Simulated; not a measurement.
# C2H5NO: single points with varied inputs, part 2 of 2

Gaussian basis; the settings change from run to run. The steps go on from the part before.

## Step 7: HSE06/cc-pVTZ

This run has multiplicity 3, a grid of angular degree 11, D4 dispersion.

Contents of in.yaml:

```yaml
crystal:
  periodic: [false, false, false]
  atoms:
    - {symbol: C, position_ang: [-0.505560, 0.801284, -0.547307]}
    - {symbol: C, position_ang: [0.463337, -0.320312, -0.263731]}
    - {symbol: N, position_ang: [0.377470, -0.872695, 0.973105]}
    - {symbol: O, position_ang: [1.261172, -0.706954, -1.090127]}
    - {symbol: H, position_ang: [-1.178703, 0.481224, -1.344537]}
    - {symbol: H, position_ang: [-1.096878, 1.103615, 0.317917]}
    - {symbol: H, position_ang: [0.056718, 1.658409, -0.918469]}
    - {symbol: H, position_ang: [-0.284031, -0.557979, 1.656862]}
    - {symbol: H, position_ang: [0.994974, -1.632990, 1.199288]}
basis:
  gaussian: {orbitals: cc-pVTZ, final_grid: {core_spheres: 5, valence_spheres: 4, degree: 11}}
magnetization: {spin_polarized: true, initial_magnetization: 2}
hamiltonian: {xc: {name: HSE06}, dispersion: d4}
output: {forces: true}
```

Run with:

```sh
> dft run in.yaml --threads 4 --pin off --events-out ev --progress --plain --max-ram 10444MiB
```

The program printed:

```text
Functional definition: HSE06
  name "HSE06"
  cite "Heyd, Scuseria & Ernzerhof, J. Chem. Phys. 118, 8207 (2003) doi:10.1063/1.1564060"
  cite "Krukau, Vydrov, Izmaylov & Scuseria, J. Chem. Phys. 125, 224106 (2006) doi:10.1063/1.2404663"
  cite "Heyd & Scuseria, J. Chem. Phys. 120, 7274 (2004) doi:10.1063/1.1668634"
  cite "Ernzerhof & Perdew, J. Chem. Phys. 109, 3313 (1998) doi:10.1063/1.476928"
  cite "Perdew, Burke & Ernzerhof, Phys. Rev. Lett. 77, 3865 (1996) doi:10.1103/PhysRevLett.77.3865"
  parent pbe
  parameter a = 0.25
  parameter omega = 0.11/bohr
  # The whole range is PBE's own exchange, as in plane waves. The composition of these papers is wPBEh.
  exchange = pbe_x - a*pbe_x_sr(omega) + a*exact_x_sr(omega)
  correlation = pbe_c
991 factors; their error is unknown
90 factors; integrals over basis functions are off by at most 4.5e-7 eV
mean field evaluation 1: about -5675.4978 eV, gradient 4.3e1 eV
mean field evaluation 2: about -5664.2575 eV, gradient 6.1e1 eV
mean field evaluation 4: about -5683.0815 eV, gradient 3.8e0 eV
mean field evaluation 8: about -5683.1105 eV, gradient 9.1e-1 eV
mean field evaluation 16: about -5683.1084 eV, gradient 5.8e-3 eV
mean field evaluation 32: about -5682.7400 eV, gradient 7.2e0 eV
mean field -5683.10840879 eV, -208.8503818739 hartree, gradient 1.5e-5 eV, S^2 2.006348; 2 other end points of the search recorded, 0 dependent functions left out
the calculation of the forces begins
reference -5683.10843654 eV, -208.8503828935 hartree; 17, 15 occupied and 173, 175 virtual orbitals, 991 factors
Total energy: -5683.20399883 eV, -208.8538947431 hartree
Atom 0 at    -0.505560     0.801284    -0.547307 Å, force     0.729745    -0.411471    -1.013583 eV/Å
Atom 1 at     0.463337    -0.320312    -0.263731 Å, force    -6.111240     4.143208     4.781815 eV/Å
Atom 2 at     0.377470    -0.872695     0.973105 Å, force     0.644143    -1.877810     2.234703 eV/Å
Atom 3 at     1.261172    -0.706954    -1.090127 Å, force     5.240627    -2.463068    -5.499107 eV/Å
Atom 4 at    -1.178703     0.481224    -1.344537 Å, force    -0.567933     0.279972    -0.280949 eV/Å
Atom 5 at    -1.096878     1.103615     0.317917 Å, force     0.361285    -0.343244     0.190004 eV/Å
Atom 6 at     0.056718     1.658409    -0.918469 Å, force    -0.142301     0.465630    -0.179291 eV/Å
Atom 7 at    -0.284031    -0.557979     1.656862 Å, force     0.152079     0.008655    -0.393654 eV/Å
Atom 8 at     0.994974    -1.632990     1.199288 Å, force    -0.306404     0.198127     0.160061 eV/Å
Dipole moment:    -0.197284     0.004724     0.378277 e Å
```

Run time: 4.8 s. Hardware: 4 threads of Arm Neoverse V1, shared host; peak memory 0.56 GiB.

Largest force 8.797 eV/Å, dipole 2.05 D, ⟨S²⟩ 2.006.

## Step 8: CCSD/6-31G*

This run has charge +1, multiplicity 2, restricted open-shell orbitals, atoms shaken by 0.03 Å.

Contents of in.yaml:

```yaml
crystal:
  periodic: [false, false, false]
  atoms:
    - {symbol: C, position_ang: [-0.478052, 0.841752, -0.561206]}
    - {symbol: C, position_ang: [0.478130, -0.312528, -0.227602]}
    - {symbol: N, position_ang: [0.391521, -0.871505, 0.972170]}
    - {symbol: O, position_ang: [1.288565, -0.700720, -1.091332]}
    - {symbol: H, position_ang: [-1.203479, 0.516728, -1.353554]}
    - {symbol: H, position_ang: [-1.099715, 1.112145, 0.320979]}
    - {symbol: H, position_ang: [0.053892, 1.677008, -0.865817]}
    - {symbol: H, position_ang: [-0.250952, -0.578081, 1.665745]}
    - {symbol: H, position_ang: [0.927748, -1.643250, 1.186105]}
basis:
  gaussian: {orbitals: "6-31G*"}
total_charge: 1
magnetization: {spin_polarized: false, initial_magnetization: 1}
hamiltonian: {xc: {name: HF}}
correlation: {method: ccsd}
```

Launched as before.

The program printed, cut to the lines that bear on the results:

```text
Functional definition: HF
  name "HF"
  cite "Fock, Z. Phys. 61, 126 (1930) doi:10.1007/BF01340294"
  parent pbe
[...]
712 factors; integrals over basis functions are off by at most 8.7e-4 eV
[...]
mean field -5650.96532722 eV, -207.6691454136 hartree, gradient 1.2e-6 eV, S^2 0.750000; 6 other end points of the search recorded, 0 dependent functions left out
[...]
determinant -5650.96532722 eV, -207.6691454136 hartree, with singles and doubles -5666.88854703 eV, -208.2543129483 hartree
determinant -5649.95465708 eV, -207.6320039708 hartree, with singles and doubles -5666.17869778 eV, -208.2282264696 hartree
4 core orbitals not correlated: weight in the atoms' cores, before any rotation towards them, 1.000 or more for the frozen orbitals, at most 0.000 for the correlated occupied ones
reference -5650.96532722 eV, -207.6691454136 hartree; 12, 11 occupied and 54, 55 virtual orbitals, 712 factors
second order -14.66572541 eV of doubles, -0.08746413 eV of singles
cycle   1  -15.92454792 eV  change   -1.3e-3 eV  update   2.2e-3
[...]
cycle  13  -15.92707553 eV  change   -3.7e-6 eV  update   5.9e-6
Total energy: -5666.89240275 eV, -208.2544546435 hartree
```

Run time: 8 s. Hardware: 4 threads of Arm Neoverse V1, shared host; peak memory 0.37 GiB.

T1 0.024.

## Step 9: r2SCAN50/aug-cc-pVDZ

This run has D4 dispersion, high accuracy.

Contents of in.yaml:

```yaml
crystal:
  periodic: [false, false, false]
  atoms:
    - {symbol: C, position_ang: [-0.505560, 0.801284, -0.547307]}
    - {symbol: C, position_ang: [0.463337, -0.320312, -0.263731]}
    - {symbol: N, position_ang: [0.377470, -0.872695, 0.973105]}
    - {symbol: O, position_ang: [1.261172, -0.706954, -1.090127]}
    - {symbol: H, position_ang: [-1.178703, 0.481224, -1.344537]}
    - {symbol: H, position_ang: [-1.096878, 1.103615, 0.317917]}
    - {symbol: H, position_ang: [0.056718, 1.658409, -0.918469]}
    - {symbol: H, position_ang: [-0.284031, -0.557979, 1.656862]}
    - {symbol: H, position_ang: [0.994974, -1.632990, 1.199288]}
basis:
  gaussian: {orbitals: aug-cc-pVDZ}
hamiltonian: {xc: {name: r2SCAN50}, dispersion: d4}
accuracy: high
output: {forces: true}
```

The command is unchanged.

The program printed, cut to the lines that bear on the results:

```text
Functional definition: r2SCAN50
  name "r2SCAN50"
  cite "Bursch, Neugebauer, Ehlert & Grimme, J. Chem. Phys. 156, 134105 (2022) doi:10.1063/5.0086040"
  cite "Furness, Kaplan, Ning, Perdew & Sun, J. Phys. Chem. Lett. 11, 8208 (2020) doi:10.1021/acs.jpclett.0c02405"
  cite "Furness, Kaplan, Ning, Perdew & Sun, J. Phys. Chem. Lett. 11, 9248 (2020) doi:10.1021/acs.jpclett.0c03077"
  parent r2scan
[...]
2731 factors; integrals over basis functions are off by at most 3.2e-9 eV
[...]
mean field -5689.39150860 eV, -209.0812815330 hartree, gradient 8.2e-8 eV, S^2 0.000000; 0 other end points of the search recorded, 0 dependent functions left out
[...]
reference -5689.39151013 eV, -209.0812815892 hartree; 16, 16 occupied and 121, 121 virtual orbitals, 2731 factors
Total energy: -5689.43014531 eV, -209.0827014060 hartree
Atom 0 at    -0.505560     0.801284    -0.547307 Å, force     0.092984    -0.080932    -0.028277 eV/Å
Atom 1 at     0.463337    -0.320312    -0.263731 Å, force     0.079526    -0.040782    -0.086567 eV/Å
Atom 2 at     0.377470    -0.872695     0.973105 Å, force     0.056150    -0.030810    -0.061911 eV/Å
Atom 3 at     1.261172    -0.706954    -1.090127 Å, force    -0.373019     0.166498     0.418221 eV/Å
Atom 4 at    -1.178703     0.481224    -1.344537 Å, force     0.075656     0.001256     0.071449 eV/Å
Atom 5 at    -1.096878     1.103615     0.317917 Å, force     0.079593    -0.066846    -0.049892 eV/Å
Atom 6 at     0.056718     1.658409    -0.918469 Å, force    -0.024407    -0.092464     0.032725 eV/Å
Atom 7 at    -0.284031    -0.557979     1.656862 Å, force     0.186589    -0.074821    -0.219414 eV/Å
Atom 8 at     0.994974    -1.632990     1.199288 Å, force    -0.173071     0.218901    -0.076333 eV/Å
Dipole moment:    -0.500779     0.159928     0.656180 e Å
```

Run time: 8.5 s. Hardware: 4 threads of Arm Neoverse V1, shared host; peak memory 0.6 GiB.

Largest force 0.585 eV/Å, dipole 4.04 D.

## Step 10: B2GP-PLYP/aug-cc-pVTZ

This run has atoms shaken by 0.03 Å, the search for lower states set to off.

Contents of in.yaml:

```yaml
crystal:
  periodic: [false, false, false]
  atoms:
    - {symbol: C, position_ang: [-0.503867, 0.818003, -0.609750]}
    - {symbol: C, position_ang: [0.466489, -0.316513, -0.252240]}
    - {symbol: N, position_ang: [0.387281, -0.843264, 0.955217]}
    - {symbol: O, position_ang: [1.234531, -0.719208, -1.061079]}
    - {symbol: H, position_ang: [-1.198919, 0.457881, -1.426402]}
    - {symbol: H, position_ang: [-1.110601, 1.100125, 0.368005]}
    - {symbol: H, position_ang: [0.007595, 1.659364, -0.907881]}
    - {symbol: H, position_ang: [-0.330772, -0.574181, 1.653649]}
    - {symbol: H, position_ang: [1.004535, -1.633097, 1.192174]}
basis:
  gaussian: {orbitals: aug-cc-pVTZ}
hamiltonian: {xc: {name: B2GP-PLYP}}
scf: {lower_state_search: off}
```

Launched as before.

The program printed, cut to the lines that bear on the results:

```text
Functional definition: B2GP-PLYP
  name "B2GP-PLYP"
  cite "Karton, Tarnopolsky, Lamère, Schatz & Martin, J. Phys. Chem. A 112, 12868 (2008) doi:10.1021/jp801805p"
  cite "Becke, Phys. Rev. A 38, 3098 (1988) doi:10.1103/PhysRevA.38.3098"
  cite "Lee, Yang & Parr, Phys. Rev. B 37, 785 (1988) doi:10.1103/PhysRevB.37.785"
[...]
1715 factors; integrals over basis functions are off by at most 8.4e-4 eV
[...]
mean field -5680.73570939 eV, -208.7631867793 hartree, gradient 1.0e-5 eV, S^2 0.000000; 0 other end points of the search recorded, 0 dependent functions left out
4 core orbitals not correlated: weight in the atoms' cores, before any rotation towards them, 1.000 or more for the frozen orbitals, at most 0.000 for the correlated occupied ones
reference -5680.73583828 eV, -208.7631915159 hartree; 12, 12 occupied and 283, 283 virtual orbitals, 1715 factors
second order -24.64543396 eV of doubles, -0.00000000 eV of singles
Total energy: -5689.60819451 eV, -209.0892445933 hartree
Checks for a lower state left out: stability, starts, cluster_reference, orbital_swaps, neighbouring_geometries, increment
```

Wall time 5.5 s (4 threads of Arm Neoverse V1, shared host); peak memory 0.94 GiB.

## Step 11: The runs in one table

```tsv
level	charge	multiplicity	geometry	functions	energy (eV)	time
CAM-B3LYP/STO-3G	0	1	relaxed, point charge	25	-5614.672	0.45 s
B2PLYP/aug-cc-pVDZ	0	1	relaxed	137	-5691.354	2.4 s
B3LYP/aug-cc-pVDZ	0	1	relaxed	137	-5694.240	2.2 s
revPBE/aug-cc-pVTZ	0	3	shaken, point charge	299	-5694.765	18 s
r2SCAN50/pcseg-2	0	1	relaxed	190	-5690.753	2.8 s
HSE06/cc-pVTZ	0	3	relaxed	190	-5683.204	4.8 s
CCSD/6-31G*	1	2	shaken	70	-5666.892	8 s
r2SCAN50/aug-cc-pVDZ	0	1	relaxed	137	-5689.430	8.5 s
B2GP-PLYP/aug-cc-pVTZ	0	1	shaken	299	-5689.608	5.5 s
```

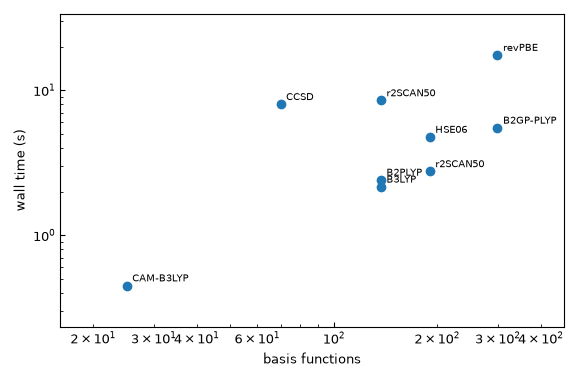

Wall time against the number of basis functions (shared host).

## Step 12: Outcome

The summary covers parts 1 to 2.

```
                                         quantity                     value
                                             runs                         9
                                         quickest  CAM-B3LYP/STO-3G, 0.45 s
                                          slowest  revPBE/aug-cc-pVTZ, 18 s
spread of total energies, same state and geometry                    4.8 eV
                  dipole, same state and geometry            3.89 to 4.04 D
```

In words: revPBE/aug-cc-pVTZ took 39 times as long as CAM-B3LYP/STO-3G. The jobs differ in tasks and options as well as level. The totals spread over 5 eV; they can't be compared across methods or bases. At the PBE0-D4/def2-TZVP geometry and in the same state, runs without warnings or point charges leave forces up to 1.04 eV/Å (B3LYP/aug-cc-pVDZ).
